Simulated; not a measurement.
**C2H4BNS: a short trajectory**

Aim: follow C2H4BNS for 20 steps at constant energy (500 K) and see how far bonds stretch and how energy moves between motion and potential.

The runs use an electronic-structure code, Gaussian basis; BLYP/6-31G* with D4 dispersion.

### Step 1. The relaxed structure

The geometry comes from an earlier relaxation with PBE0-D4 in a triple-zeta def2 set; it is a stationary point, not always the lowest conformer.

SMILES `B1C=NCS1`, 9 atoms, charge 0, spin multiplicity 1.

Atoms are counted from 1 here; the program's logs count them from 0.

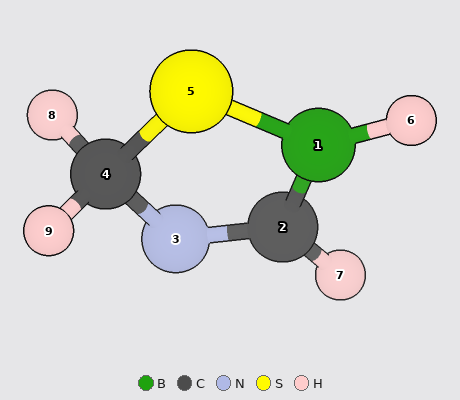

The geometry (boron green, carbon dark grey, nitrogen light blue, sulfur yellow, hydrogen pink); atoms are numbered from 1 in the order of the file.

### Step 2. The run

Contents of in.yaml:

```yaml
crystal:
  periodic: [false, false, false]
  atoms:
    - {symbol: B, position_ang: [-0.231527, 1.209622, -0.640461]}
    - {symbol: C, position_ang: [1.045348, 0.334226, -0.407995]}
    - {symbol: N, position_ang: [0.887021, -0.755559, 0.242289]}
    - {symbol: C, position_ang: [-0.449724, -0.993274, 0.652955]}
    - {symbol: S, position_ang: [-1.570030, 0.358931, 0.117917]}
    - {symbol: H, position_ang: [-0.338529, 2.248552, -1.207183]}
    - {symbol: H, position_ang: [2.055032, 0.564972, -0.747307]}
    - {symbol: H, position_ang: [-0.810618, -1.935409, 0.230295]}
    - {symbol: H, position_ang: [-0.498474, -1.078460, 1.742391]}
basis:
  gaussian: {orbitals: "6-31G*"}
hamiltonian: {xc: {name: BLYP}, dispersion: d4}
md: {timestep: 1 fs, n_steps: 20, ensemble: nve, temperature: 500, initial_velocities: maxwell_boltzmann, seed: 536}
```

Run with:

```
$ dft run in.yaml --threads 2 --pin off --events-out ev --progress --plain --max-ram 4352MiB
```

What it wrote:

```text
Functional definition: BLYP
  name "BLYP"
  cite "Becke, Phys. Rev. A 38, 3098 (1988) doi:10.1103/PhysRevA.38.3098"
  cite "Lee, Yang & Parr, Phys. Rev. B 37, 785 (1988) doi:10.1103/PhysRevB.37.785"
  parameter beta = 0.0042
  parameter a = 0.04918
  parameter b = 0.132
  parameter c = 0.2533
  parameter d = 0.349
  exchange = b88_x(beta = beta)
  correlation = lyp_c(a = a, b = b, c = c, d = d)
1033 factors; their error is unknown
mean field evaluation 1: about -15130.6508 eV, gradient 5.6e1 eV
mean field evaluation 2: about -15086.8728 eV, gradient 1.3e2 eV
mean field evaluation 4: about -15137.7776 eV, gradient 2.0e1 eV
mean field evaluation 8: about -15138.6327 eV, gradient 1.4e-1 eV
mean field evaluation 16: about -15138.5530 eV, gradient 3.8e-3 eV
mean field -15138.55304589 eV, -556.3315631565 hartree, gradient 2.1e-5 eV, S^2 0.000000; 0 other end points of the search recorded, 0 dependent functions left out
the calculation of the forces begins
reference -15138.55333359 eV, -556.3315737295 hartree; 22, 22 occupied and 65, 65 virtual orbitals, 1033 factors
md step     0: t =     0.00 fs  T =   500.0 K  F+E_penalty+E_count = -15139.05778198 eV  E_kin = 0.452410 eV  conserved = -15138.60537198 eV  (29 SCF iters)
these checks for a lower state are left out or cut short: starts, cluster_reference, orbital_swaps, neighbouring_geometries, increment
1033 factors; their error is unknown
mean field -15138.56371365 eV, -556.3319551897 hartree, gradient 2.0e-5 eV, S^2 0.000000; 0 other end points of the search recorded, 0 dependent functions left out
the calculation of the forces begins
reference -15138.56400249 eV, -556.3319658044 hartree; 22, 22 occupied and 65, 65 virtual orbitals, 1033 factors
md step     1: t =     1.00 fs  T =   510.4 K  F+E_penalty+E_count = -15139.06738597 eV  E_kin = 0.461805 eV  conserved = -15138.60558126 eV  (32 SCF iters, 5 dispersion substeps)
these checks for a lower state are left out or cut short: starts, cluster_reference, orbital_swaps, neighbouring_geometries, increment
1033 factors; their error is unknown
mean field evaluation 32: about -15138.5385 eV, gradient 3.5e-3 eV
mean field -15138.53847987 eV, -556.3310278654 hartree, gradient 2.0e-5 eV, S^2 0.000000; 0 other end points of the search recorded, 0 dependent functions left out
the calculation of the forces begins
reference -15138.53876981 eV, -556.3310385203 hartree; 22, 22 occupied and 65, 65 virtual orbitals, 1033 factors
md step     2: t =     2.00 fs  T =   482.7 K  F+E_penalty+E_count = -15139.04103130 eV  E_kin = 0.436787 eV  conserved = -15138.60424433 eV  (33 SCF iters, 5 dispersion substeps)
these checks for a lower state are left out or cut short: starts, cluster_reference, orbital_swaps, neighbouring_geometries, increment
1033 factors; their error is unknown
mean field -15138.49694909 eV, -556.3295016371 hartree, gradient 2.1e-5 eV, S^2 0.000000; 0 other end points of the search recorded, 0 dependent functions left out
the calculation of the forces begins
reference -15138.49723979 eV, -556.3295123204 hartree; 22, 22 occupied and 65, 65 virtual orbitals, 1033 factors
md step     3: t =     3.00 fs  T =   437.3 K  F+E_penalty+E_count = -15138.99846604 eV  E_kin = 0.395703 eV  conserved = -15138.60276351 eV  (33 SCF iters, 5 dispersion substeps)
these checks for a lower state are left out or cut short: starts, cluster_reference, orbital_swaps, neighbouring_geometries, increment
1033 factors; their error is unknown
mean field -15138.46150535 eV, -556.3281991040 hartree, gradient 2.2e-5 eV, S^2 0.000000; 0 other end points of the search recorded, 0 dependent functions left out
the calculation of the forces begins
reference -15138.46179634 eV, -556.3282097976 hartree; 22, 22 occupied and 65, 65 virtual orbitals, 1033 factors
md step     4: t =     4.00 fs  T =   397.7 K  F+E_penalty+E_count = -15138.96216296 eV  E_kin = 0.359870 eV  conserved = -15138.60229323 eV  (33 SCF iters, 5 dispersion substeps)
these checks for a lower state are left out or cut short: starts, cluster_reference, orbital_swaps, neighbouring_geometries, increment
1033 factors; their error is unknown
mean field -15138.43932495 eV, -556.3273839893 hartree, gradient 2.3e-5 eV, S^2 0.000000; 0 other end points of the search recorded, 0 dependent functions left out
the calculation of the forces begins
reference -15138.43961576 eV, -556.3273946763 hartree; 22, 22 occupied and 65, 65 virtual orbitals, 1033 factors
md step     5: t =     5.00 fs  T =   371.7 K  F+E_penalty+E_count = -15138.93932704 eV  E_kin = 0.336339 eV  conserved = -15138.60298781 eV  (33 SCF iters, 5 dispersion substeps)
these checks for a lower state are left out or cut short: starts, cluster_reference, orbital_swaps, neighbouring_geometries, increment
1033 factors; their error is unknown
mean field -15138.42006061 eV, -556.3266760376 hartree, gradient 2.4e-5 eV, S^2 0.000000; 0 other end points of the search recorded, 0 dependent functions left out
the calculation of the forces begins
reference -15138.42035096 eV, -556.3266867080 hartree; 22, 22 occupied and 65, 65 virtual orbitals, 1033 factors
md step     6: t =     6.00 fs  T =   348.9 K  F+E_penalty+E_count = -15138.91958198 eV  E_kin = 0.315656 eV  conserved = -15138.60392562 eV  (33 SCF iters, 5 dispersion substeps)
these checks for a lower state are left out or cut short: starts, cluster_reference, orbital_swaps, neighbouring_geometries, increment
1033 factors; their error is unknown
mean field evaluation 64: about -15138.4724 eV, gradient 7.3e-3 eV
mean field -15138.39040890 eV, -556.3255863575 hartree, gradient 2.5e-5 eV, S^2 0.000000; 0 other end points of the search recorded, 0 dependent functions left out
the calculation of the forces begins
reference -15138.39069876 eV, -556.3255970095 hartree; 22, 22 occupied and 65, 65 virtual orbitals, 1033 factors
md step     7: t =     7.00 fs  T =   315.9 K  F+E_penalty+E_count = -15138.88953932 eV  E_kin = 0.285813 eV  conserved = -15138.60372588 eV  (32 SCF iters, 5 dispersion substeps)
these checks for a lower state are left out or cut short: starts, cluster_reference, orbital_swaps, neighbouring_geometries, increment
1033 factors; their error is unknown
mean field -15138.35436245 eV, -556.3242616750 hartree, gradient 2.5e-5 eV, S^2 0.000000; 0 other end points of the search recorded, 0 dependent functions left out
the calculation of the forces begins
reference -15138.35465196 eV, -556.3242723143 hartree; 22, 22 occupied and 65, 65 virtual orbitals, 1033 factors
md step     8: t =     8.00 fs  T =   277.3 K  F+E_penalty+E_count = -15138.85306861 eV  E_kin = 0.250865 eV  conserved = -15138.60220382 eV  (34 SCF iters, 5 dispersion substeps)
these checks for a lower state are left out or cut short: starts, cluster_reference, orbital_swaps, neighbouring_geometries, increment
1033 factors; their error is unknown
mean field -15138.33440935 eV, -556.3235284120 hartree, gradient 2.6e-5 eV, S^2 0.000000; 0 other end points of the search recorded, 0 dependent functions left out
the calculation of the forces begins
reference -15138.33469884 eV, -556.3235390504 hartree; 22, 22 occupied and 65, 65 virtual orbitals, 1033 factors
md step     9: t =     9.00 fs  T =   255.6 K  F+E_penalty+E_count = -15138.83254363 eV  E_kin = 0.231281 eV  conserved = -15138.60126269 eV  (33 SCF iters, 5 dispersion substeps)
these checks for a lower state are left out or cut short: starts, cluster_reference, orbital_swaps, neighbouring_geometries, increment
1033 factors; their error is unknown
mean field -15138.34389771 eV, -556.3238771029 hartree, gradient 2.6e-5 eV, S^2 0.000000; 0 other end points of the search recorded, 0 dependent functions left out
the calculation of the forces begins
reference -15138.34418760 eV, -556.3238877560 hartree; 22, 22 occupied and 65, 65 virtual orbitals, 1033 factors
md step    10: t =    10.00 fs  T =   264.1 K  F+E_penalty+E_count = -15138.84126385 eV  E_kin = 0.238920 eV  conserved = -15138.60234416 eV  (33 SCF iters, 5 dispersion substeps)
these checks for a lower state are left out or cut short: starts, cluster_reference, orbital_swaps, neighbouring_geometries, increment
1033 factors; their error is unknown
mean field evaluation 96: about -15138.3670 eV, gradient 2.6e-5 eV
mean field -15138.36703064 eV, -556.3247272222 hartree, gradient 2.6e-5 eV, S^2 0.000000; 0 other end points of the search recorded, 0 dependent functions left out
the calculation of the forces begins
reference -15138.36732130 eV, -556.3247379039 hartree; 22, 22 occupied and 65, 65 virtual orbitals, 1033 factors
md step    11: t =    11.00 fs  T =   286.7 K  F+E_penalty+E_count = -15138.86347886 eV  E_kin = 0.259378 eV  conserved = -15138.60410047 eV  (33 SCF iters, 5 dispersion substeps)
these checks for a lower state are left out or cut short: starts, cluster_reference, orbital_swaps, neighbouring_geometries, increment
1033 factors; their error is unknown
mean field -15138.37751224 eV, -556.3251124138 hartree, gradient 2.5e-5 eV, S^2 0.000000; 0 other end points of the search recorded, 0 dependent functions left out
the calculation of the forces begins
reference -15138.37780389 eV, -556.3251231321 hartree; 22, 22 occupied and 65, 65 virtual orbitals, 1033 factors
md step    12: t =    12.00 fs  T =   296.6 K  F+E_penalty+E_count = -15138.87301622 eV  E_kin = 0.268397 eV  conserved = -15138.60461928 eV  (33 SCF iters, 5 dispersion substeps)
these checks for a lower state are left out or cut short: starts, cluster_reference, orbital_swaps, neighbouring_geometries, increment
1033 factors; their error is unknown
mean field -15138.36656445 eV, -556.3247100901 hartree, gradient 2.5e-5 eV, S^2 0.000000; 0 other end points of the search recorded, 0 dependent functions left out
the calculation of the forces begins
reference -15138.36685710 eV, -556.3247208449 hartree; 22, 22 occupied and 65, 65 virtual orbitals, 1033 factors
md step    13: t =    13.00 fs  T =   284.5 K  F+E_penalty+E_count = -15138.86124646 eV  E_kin = 0.257444 eV  conserved = -15138.60380288 eV  (33 SCF iters, 5 dispersion substeps)
these checks for a lower state are left out or cut short: starts, cluster_reference, orbital_swaps, neighbouring_geometries, increment
1033 factors; their error is unknown
mean field -15138.34576924 eV, -556.3239458803 hartree, gradient 2.5e-5 eV, S^2 0.000000; 0 other end points of the search recorded, 0 dependent functions left out
the calculation of the forces begins
reference -15138.34606267 eV, -556.3239566637 hartree; 22, 22 occupied and 65, 65 virtual orbitals, 1033 factors
md step    14: t =    14.00 fs  T =   262.0 K  F+E_penalty+E_count = -15138.83987195 eV  E_kin = 0.237085 eV  conserved = -15138.60278669 eV  (32 SCF iters, 5 dispersion substeps)
these checks for a lower state are left out or cut short: starts, cluster_reference, orbital_swaps, neighbouring_geometries, increment
1033 factors; their error is unknown
mean field -15138.33040851 eV, -556.3233813837 hartree, gradient 2.4e-5 eV, S^2 0.000000; 0 other end points of the search recorded, 0 dependent functions left out
the calculation of the forces begins
reference -15138.33070233 eV, -556.3233921814 hartree; 22, 22 occupied and 65, 65 virtual orbitals, 1033 factors
md step    15: t =    15.00 fs  T =   245.0 K  F+E_penalty+E_count = -15138.82423578 eV  E_kin = 0.221662 eV  conserved = -15138.60257412 eV  (33 SCF iters, 5 dispersion substeps)
these checks for a lower state are left out or cut short: starts, cluster_reference, orbital_swaps, neighbouring_geometries, increment
1033 factors; their error is unknown
mean field evaluation 128: about -15138.3235 eV, gradient 3.9e-1 eV
mean field -15138.32382782 eV, -556.3231395479 hartree, gradient 2.3e-5 eV, S^2 0.000000; 0 other end points of the search recorded, 0 dependent functions left out
the calculation of the forces begins
reference -15138.32412157 eV, -556.3231503430 hartree; 22, 22 occupied and 65, 65 virtual orbitals, 1033 factors
md step    16: t =    16.00 fs  T =   236.9 K  F+E_penalty+E_count = -15138.81767990 eV  E_kin = 0.214366 eV  conserved = -15138.60331418 eV  (32 SCF iters, 5 dispersion substeps)
these checks for a lower state are left out or cut short: starts, cluster_reference, orbital_swaps, neighbouring_geometries, increment
1033 factors; their error is unknown
mean field -15138.31525414 eV, -556.3228244710 hartree, gradient 2.2e-5 eV, S^2 0.000000; 0 other end points of the search recorded, 0 dependent functions left out
the calculation of the forces begins
reference -15138.31554742 eV, -556.3228352488 hartree; 22, 22 occupied and 65, 65 virtual orbitals, 1033 factors
1033 factors; their error is unknown
mean field evaluation 160: about -15138.3153 eV, gradient 2.8e-3 eV
mean field -15138.31525414 eV, -556.3228244710 hartree, gradient 2.2e-5 eV, S^2 0.000000; 1 other end points of the search recorded, 0 dependent functions left out
the calculation of the forces begins
reference -15138.31554742 eV, -556.3228352488 hartree; 22, 22 occupied and 65, 65 virtual orbitals, 1033 factors
md step    17: t =    17.00 fs  T =   226.8 K  F+E_penalty+E_count = -15138.80936832 eV  E_kin = 0.205238 eV  conserved = -15138.60413025 eV  (52 SCF iters, 5 dispersion substeps)
these checks for a lower state are left out or cut short: starts, cluster_reference, orbital_swaps, neighbouring_geometries, increment
1033 factors; their error is unknown
mean field -15138.29353072 eV, -556.3220261499 hartree, gradient 1.9e-5 eV, S^2 0.000000; 0 other end points of the search recorded, 0 dependent functions left out
the calculation of the forces begins
reference -15138.29382329 eV, -556.3220369018 hartree; 22, 22 occupied and 65, 65 virtual orbitals, 1033 factors
md step    18: t =    18.00 fs  T =   203.7 K  F+E_penalty+E_count = -15138.78803210 eV  E_kin = 0.184305 eV  conserved = -15138.60372730 eV  (33 SCF iters, 5 dispersion substeps)
these checks for a lower state are left out or cut short: starts, cluster_reference, orbital_swaps, neighbouring_geometries, increment
1033 factors; their error is unknown
mean field -15138.26582917 eV, -556.3210081368 hartree, gradient 2.4e-5 eV, S^2 0.000000; 0 other end points of the search recorded, 0 dependent functions left out
the calculation of the forces begins
reference -15138.26612101 eV, -556.3210188616 hartree; 22, 22 occupied and 65, 65 virtual orbitals, 1033 factors
md step    19: t =    19.00 fs  T =   175.3 K  F+E_penalty+E_count = -15138.76070405 eV  E_kin = 0.158608 eV  conserved = -15138.60209643 eV  (34 SCF iters, 5 dispersion substeps)
these checks for a lower state are left out or cut short: starts, cluster_reference, orbital_swaps, neighbouring_geometries, increment
1033 factors; their error is unknown
mean field -15138.25626568 eV, -556.3206566849 hartree, gradient 2.2e-5 eV, S^2 0.000000; 0 other end points of the search recorded, 0 dependent functions left out
the calculation of the forces begins
reference -15138.25655693 eV, -556.3206673882 hartree; 22, 22 occupied and 65, 65 virtual orbitals, 1033 factors
1033 factors; their error is unknown
mean field evaluation 192: about -15138.2563 eV, gradient 3.6e-3 eV
mean field -15138.25626568 eV, -556.3206566849 hartree, gradient 2.2e-5 eV, S^2 0.000000; 1 other end points of the search recorded, 0 dependent functions left out
the calculation of the forces begins
reference -15138.25655693 eV, -556.3206673882 hartree; 22, 22 occupied and 65, 65 virtual orbitals, 1033 factors
md step    20: t =    20.00 fs  T =   165.9 K  F+E_penalty+E_count = -15138.75137509 eV  E_kin = 0.150135 eV  conserved = -15138.60123980 eV  (51 SCF iters, 5 dispersion substeps)
Total energy: -15138.75166634 eV, -556.3388623235 hartree
Atom 0 at    -0.213129     1.276141    -0.644255 Å, force    -1.056456    -0.945111     0.639508 eV/Å
Atom 1 at     1.022377     0.344214    -0.353218 Å, force     0.703862     0.674900    -0.882709 eV/Å
Atom 2 at     0.947985    -0.825426     0.164513 Å, force    -1.760157    -1.031895     1.571092 eV/Å
Atom 3 at    -0.364086    -1.097018     0.759821 Å, force     0.167448     1.766432    -1.716714 eV/Å
Atom 4 at    -1.629524     0.399450     0.080391 Å, force     0.738137    -0.366736     0.326105 eV/Å
Atom 5 at    -0.358480     2.290555    -1.260453 Å, force     0.294874    -0.028657     0.088773 eV/Å
Atom 6 at     2.032910     0.557931    -0.632802 Å, force     0.995601     0.648604    -0.608238 eV/Å
Atom 7 at    -0.858820    -2.011842     0.474867 Å, force    -0.021109    -0.677488    -0.193281 eV/Å
Atom 8 at    -0.307141    -0.951064     1.825488 Å, force    -0.062200    -0.040050     0.775463 eV/Å
Dipole moment:     0.084107    -0.071974     0.109669 e Å
```

Wall time 13 s (2 threads of AMD EPYC 9B45, shared host); peak memory 0.43 GiB.

### Step 3. The trajectory

Step by step, with energies from the first frame:

| time (fs) | T (K) | potential (meV) | conserved (meV) | C4–S5 (Å) |
| --- | --- | --- | --- | --- |
| 0.0 | 500 | 0.0 | 0.00 | 1.836 |
| 1.0 | 510 | -9.6 | -0.21 | 1.846 |
| 2.0 | 483 | 16.8 | 1.13 | 1.857 |
| 3.0 | 437 | 59.3 | 2.61 | 1.869 |
| 4.0 | 398 | 95.6 | 3.08 | 1.882 |
| 5.0 | 372 | 118.5 | 2.38 | 1.895 |
| 6.0 | 349 | 138.2 | 1.45 | 1.910 |
| 7.0 | 316 | 168.2 | 1.65 | 1.924 |
| 8.0 | 277 | 204.7 | 3.17 | 1.939 |
| 9.0 | 256 | 225.2 | 4.11 | 1.954 |
| 10.0 | 264 | 216.5 | 3.03 | 1.968 |
| 11.0 | 287 | 194.3 | 1.27 | 1.981 |
| 12.0 | 297 | 184.8 | 0.75 | 1.995 |
| 13.0 | 285 | 196.5 | 1.57 | 2.007 |
| 14.0 | 262 | 217.9 | 2.59 | 2.019 |
| 15.0 | 245 | 233.5 | 2.80 | 2.031 |
| 16.0 | 237 | 240.1 | 2.06 | 2.042 |
| 17.0 | 227 | 248.4 | 1.24 | 2.052 |
| 18.0 | 204 | 269.7 | 1.65 | 2.061 |
| 19.0 | 175 | 297.1 | 3.28 | 2.068 |
| 20.0 | 166 | 306.4 | 4.13 | 2.074 |

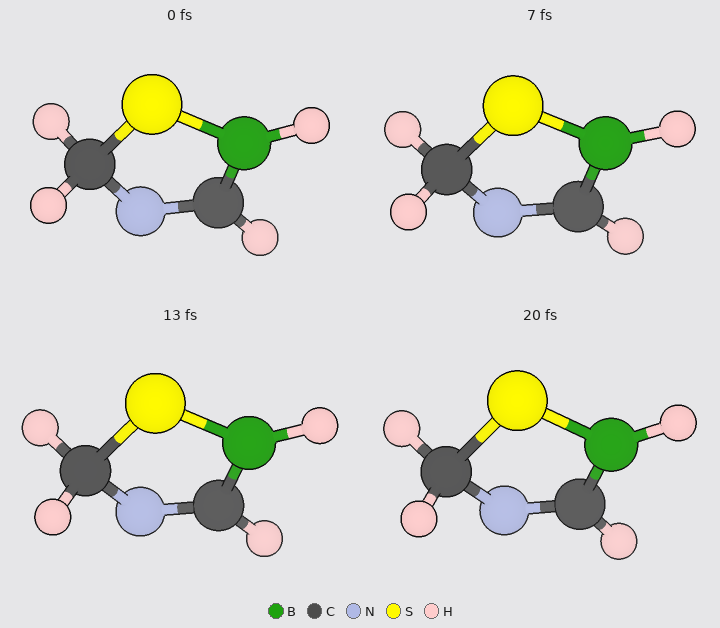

Four frames; sticks are those of the first frame.

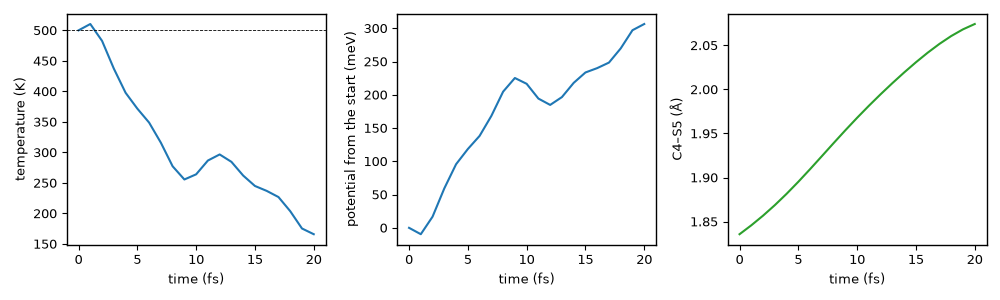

Temperature (the set value dashed), potential energy and the bond that swings most.

Positions (Å) and forces (eV/Å) at 20.0 fs:

```xyz
9

B    -0.213    1.276   -0.644   -1.056   -0.945    0.640
C     1.022    0.344   -0.353    0.704    0.675   -0.883
N     0.948   -0.825    0.165   -1.760   -1.032    1.571
C    -0.364   -1.097    0.760    0.167    1.766   -1.717
S    -1.630    0.399    0.080    0.738   -0.367    0.326
H    -0.358    2.291   -1.260    0.295   -0.029    0.089
H     2.033    0.558   -0.633    0.996    0.649   -0.608
H    -0.859   -2.012    0.475   -0.021   -0.677   -0.193
H    -0.307   -0.951    1.825   -0.062   -0.040    0.775
```

### Step 4. Results

| quantity | value |
| --- | --- |
| length | 20 steps of 1.0 fs |
| temperature, first and last frame | 500, 166 K |
| temperature, second half | mean 241 K, from 166 to 297 K |
| swing of the potential | 316 meV |
| largest change of the conserved energy | 4.13 meV |
| range of C4–S5 | 1.836 to 2.074 Å |

**Reading.** From 500 K at the start the temperature swings between 166 and 510 K: with 9 atoms it has no steady value yet; starting near a minimum, about half of the kinetic energy flows into the potential. The conserved energy moves by 4.13 meV, 1.3 % of the potential's swing, so the step is short enough for this stretch. C4–S5 swings most, by 0.24 Å; no bond breaks. A run of 20 fs gives no averages.
